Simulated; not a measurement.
# SiC: stress in a strained cell

Aim: deform SiC (x and y strained by +4 %, z held) and compute stress, forces and field gradients with LAPW, PAW and all-electron datasets made for the crystal.

The COD entry's cell or inner coordinates are ideal or old and differ from later refinements, so a difference from it is no clean test against experiment.

Method: DFT PBE, scalar-relativistic.

**1. The system as given**

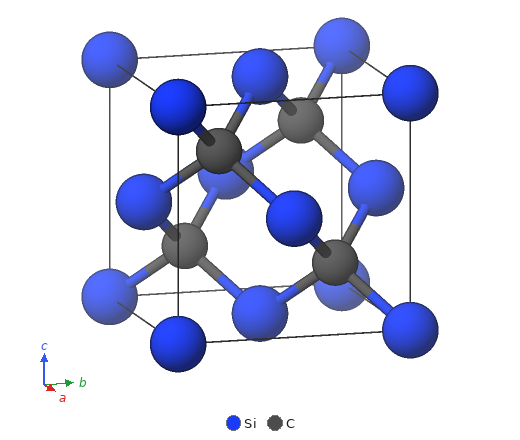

The starting structure, seen slightly off an axis (silicon blue, carbon dark grey). Atoms on the faces are drawn again on the opposite ones. The cell drawn here is the conventional one.

Structure file:

```
CELL_PARAMETERS angstrom
0.00000 2.17400 2.17400
2.17400 0.00000 2.17400
2.17400 2.17400 0.00000
ATOMIC_POSITIONS crystal
Si 0.00000 0.00000 0.00000
C 0.75000 0.75000 0.75000
```

Atoms are numbered in the order of the input: Si1, C2.

**2. After the deformation**

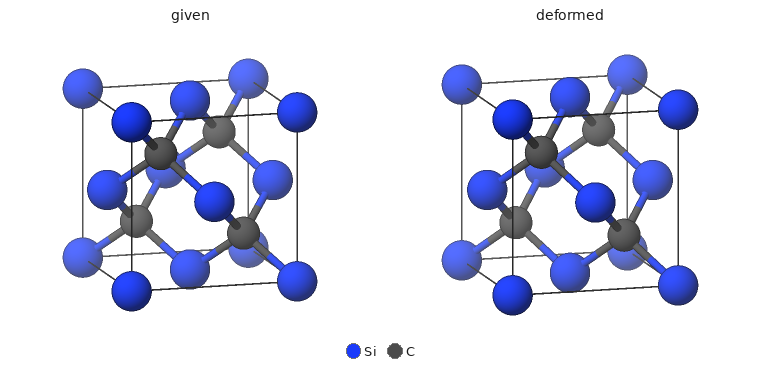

Given and deformed, at one scale.

Space group F-43m before, I-4m2 after.

**3. All-electron LAPW**

input.yaml

```yaml
crystal:
  lattice:
    - [0.0, 2.26096, 2.174]
    - [2.26096, 0.0, 2.174]
    - [2.26096, 2.26096, 0.0]
  atoms:
    - { symbol: Si, position: [0.0, 0.0, 0.0] }
    - { symbol: C, position: [0.75, 0.75, 0.75] }
kpoints:
  mp_grid: { grid: [14, 14, 14] }
scf:
  occupations: { method: fermi_dirac, width: 0.05 }
hamiltonian:
  xc: pbe
  pseudopotentials: { kind: all_electron, lapw: { basis_error: 0.001 } }
output:
  forces: true
  stress: true
  eigenvalues: true
```

The log of the run (excerpt; [...] marks lines left out):

```text
LAPW: plane waves up to 9.314 Å⁻¹, error target 1.0e-3 eV per atom; small_component_spin mean_spin; C in spheres of 0.912 Å, 6 of its electrons in bands, Dirac shells []; Si in spheres of 1.021 Å, 12 of its electrons in bands, Dirac shells []
[...]
Pseudopotentials: kind: all_electron
Pseudopotential: Si, LAPW, valence charge 12, Koelling and Harmon's equation, gaussian nucleus
Pseudopotential: C, LAPW, valence charge 6, Koelling and Harmon's equation, gaussian nucleus
Functional definition: PBE
[...]
Crystal: 2 atoms, lattice volume = 22.227 Å³
Basis set: ecut = 330.52801796881334 eV, 315 PW (Γ), exchange–correlation at level 2
Bands: 13, of which v1, the nominal top of the filled ones, is band 9 counted from 1 (8 counted from 0)
Symmetry: 8 space group operations
Space group: I-4m2 (ITA 119), of the structure as read, at distance tolerance 2.8e-5 Å
k-points: 244 of 2744 (time reversal used)
[...]
SCF iter   1: F=—  HF=-8931.133667 eV  |F-HF|=—  |Δ(HF+E_count)|=         —  Δρ=1.28e-1  dr2=4.50e0  ethr=2.50e-2  ⟨swp⟩=2.0  Hψ=22462  notcnv=0
[...]
the basis was enlarged: its passes take 166.8 KiB over the memory plan, 1 of 1 planned eigensolver slots
[...]
SCF iter   7: F=-8929.477930 eV  HF=-8929.477930 eV  |F-HF|=8.50e-9  |Δ(HF+E_count)|=   1.47e-7  Δρ=6.81e-6  dr2=5.46e-9  ethr=2.47e-9  ⟨swp⟩=2.9  Hψ=8515  notcnv=0
[...]
SCF converged after 7 iterations
Free energy (F): -8929.477930 eV
[...]
E sigma→0 (E₀):  -8929.477930 eV
Entropy (-TS):   -0.000000 eV (-0.000 meV/atom)
Fermi energy:    10.504250 eV
[...]
--- Forces (eV/Å), atoms counted from 1 ---
  atom   1  Si    -0.00000000     0.00000000     0.00000000
  atom   2  C      0.00000000    -0.00000000     0.00000000
[...]
--- Stress (GPa, compression-positive) ---
      -13.869066       0.000000       0.000000
        0.000000     -13.869066      -0.000000
        0.000000      -0.000000      -4.700620
  P = ⅓ Tr σ = -10.8129 GPa (-108.129 kbar)
--- Band table (eV; the first three rows and the last of 244) ---
  k-point 0: bands = ["-254.1306", "-123.5884", "-79.6437", "-79.6287", "-79.6287", "-5.0569", "9.7177", "9.7177", "9.9634", "15.1782", "16.5491", "16.6678", "16.6678"]
[...]
```

It took 40 s on 1 thread, shared host.

Result: pressure -10.81 GPa; gap on the k mesh 1.04 eV.

**4. PAW on the default files**

Changes to input.yaml since step 3:

```diff
@@ -14,3 +14,3 @@
   xc: pbe
-  pseudopotentials: { kind: all_electron, lapw: { basis_error: 0.001 } }
+  pseudopotentials: { kind: paw }
 output:
@@ -19 +19,2 @@
   eigenvalues: true
+  efg: { contact_densities: true }
```

The log of the run (excerpt; [...] marks lines left out):

```text
[...]
Pseudopotentials: kind: paw
Pseudopotential: Si, paw, valence charge 4, recommended cutoff 420 eV (normal)
Pseudopotential: C, paw, valence charge 4, recommended cutoff 420 eV (normal)
Functional definition: PBE
[...]
Crystal: 2 atoms, lattice volume = 22.227 Å³
Basis set: ecut = 420 eV, 427 PW (Γ), exchange–correlation on 48×48×48 points (8 copies of the dense FFT grid, shifted against one another)
Bands: 8, of which v1, the nominal top of the filled ones, is band 4 counted from 1 (3 counted from 0)
Symmetry: 8 space group operations
Space group: I-4m2 (ITA 119), of the structure as read, at distance tolerance 2.8e-5 Å
k-points: 244 of 2744 (time reversal used)
[...]
SCF iter   1: F=—  HF=-887.100490 eV  |F-HF|=—  |Δ(HF+E_count)|=         —  Δρ=2.94e-3  dr2=2.26e-3  ethr=1.77e-3  ⟨swp⟩=5.9  Hψ=16165  notcnv=0
[...]
Entropy (-TS):   -0.000000 eV (-0.000 meV/atom)
Fermi energy:    9.312686 eV
[...]
--- Forces (eV/Å), atoms counted from 1 ---
  atom   1  Si    -0.00000000     0.00000000     0.00000000
  atom   2  C      0.00000000    -0.00000000     0.00000000
[...]
--- Stress (GPa, compression-positive) ---
      -13.908369      -0.000000       0.000000
       -0.000000     -13.908369       0.000000
        0.000000       0.000000      -4.740796
  P = ⅓ Tr σ = -10.8525 GPa (-108.525 kbar)
--- PAW observables at the nuclei: V_zz in 10²¹ V/m², potentials from the cell's mean, atoms counted from 1 ---
  atom   1  Si V_zz =    +0.496757   η = 0.0000   by run symmetry: allowed
            electrostatic potential = -1360.798046 V   contact ρ = 12807.429908 e/Å³
  atom   2  C  V_zz =    -0.255529   η = 0.0000   by run symmetry: allowed
            electrostatic potential = -417.276151 V   contact ρ = 867.056571 e/Å³
--- Band table (eV; the first three rows and the last of 244) ---
  k-point 0: bands = ["-6.2486", "8.5257", "8.5257", "8.7714", "13.9786", "15.3620", "15.4804", "15.4804"]
[...]
```

Wall time 5.8 s (1 thread, shared host).

This run gives: pressure -10.85 GPa; gap on the k mesh 1.04 eV; Vzz Si1 0.50 (η = 0.00), C2 -0.26 (η = 0.00) (10²¹ V/m²).

**5. All-electron PAW on datasets made for the crystal**

Changes to input.yaml since step 4:

```diff
@@ -14,3 +14,3 @@
   xc: pbe
-  pseudopotentials: { kind: paw }
+  pseudopotentials: { kind: all_electron, datasets: crystal }
 output:
```

The log of the run (excerpt; [...] marks lines left out):

```text
[...]
Pseudopotentials: kind: all_electron
Pseudopotential: Si, paw, valence charge 12, recommended cutoff 320 eV (normal), Koelling and Harmon's equation, gaussian nucleus
Pseudopotential: C, paw, valence charge 4, recommended cutoff 320 eV (normal), Koelling and Harmon's equation, gaussian nucleus
Functional definition: PBE
[...]
Crystal: 2 atoms, lattice volume = 22.227 Å³
Basis set: ecut = 320 eV, 283 PW (Γ), exchange–correlation on 48×48×48 points (8 copies of the dense FFT grid, shifted against one another)
Bands: 8, of which v1, the nominal top of the filled ones, is band 4 counted from 1 (3 counted from 0)
Symmetry: 8 space group operations
Space group: I-4m2 (ITA 119), of the structure as read, at distance tolerance 2.8e-5 Å
k-points: 244 of 2744 (time reversal used)
[...]
--- Forces (eV/Å), atoms counted from 1 ---
  atom   1  Si    -0.00000000     0.00000000     0.00000000
  atom   2  C      0.00000000     0.00000000     0.00000000
[...]
--- Stress (GPa, compression-positive) ---
      -13.875837       0.000000       0.000000
        0.000000     -13.875837       0.000000
        0.000000       0.000000      -4.706410
  P = ⅓ Tr σ = -10.8194 GPa (-108.194 kbar)
  It holds what live shells' own plane waves past their cutoff add
--- PAW observables at the nuclei: V_zz in 10²¹ V/m², potentials from the cell's mean, atoms counted from 1 ---
  atom   1  Si V_zz =    +0.490612   η = 0.0000   by run symmetry: allowed
            electrostatic potential = -1360.699432 V   contact ρ = 12816.405156 e/Å³
  atom   2  C  V_zz =    -0.246515   η = 0.0000   by run symmetry: allowed
            electrostatic potential = -417.313484 V   contact ρ = 867.202470 e/Å³
--- Band table (eV; the first three rows and the last of 244) ---
  k-point 0: bands = ["-5.0569", "9.7175", "9.7175", "9.9632", "15.1783", "16.5491"]
[...]
```

Run time: 19 s. Hardware: 1 thread, shared host.

In short: pressure -10.82 GPa; gap on the k mesh 1.04 eV; Vzz Si1 0.49 (η = 0.00), C2 -0.25 (η = 0.00) (10²¹ V/m²).

**6. Side by side**

Stress (GPa, compression positive):

```csv
method,xx,yy,zz,yz,xz,xy
LAPW,-13.87,-13.87,-4.70,0.00,0.00,0.00
PAW,-13.91,-13.91,-4.74,0.00,0.00,0.00
crystal datasets,-13.88,-13.88,-4.71,0.00,0.00,0.00
```

| method | pressure (GPa) | gap on the k mesh (eV) | Vzz Si1 (10²¹ V/m²) | Vzz C2 (10²¹ V/m²) | SCF cycles, all passes | time |
| --- | --- | --- | --- | --- | --- | --- |
| LAPW | -10.81 | 1.04 | – | – | 7 | 40 s |
| PAW | -10.85 | 1.04 | 0.50 | -0.26 | 6 | 5.8 s |
| crystal datasets | -10.82 | 1.04 | 0.49 | -0.25 | 8 | 19 s |

**7. Outcome**

| quantity | value |
| --- | --- |
| pressure | LAPW -10.81, PAW -10.85, crystal datasets -10.82 GPa |
| largest shear or deviatoric stress (LAPW) | 6.11 GPa |

In words: The largest part of the stress beyond the pressure is 6.11 GPa in size, in the zz component; the atoms are carried along and not relaxed. No run of the undeformed cell stands beside it, so the pressure holds what the given cell had before the change. PAW: stress within 0.04 GPa of LAPW. Crystal datasets: stress within 0.01 GPa of LAPW.
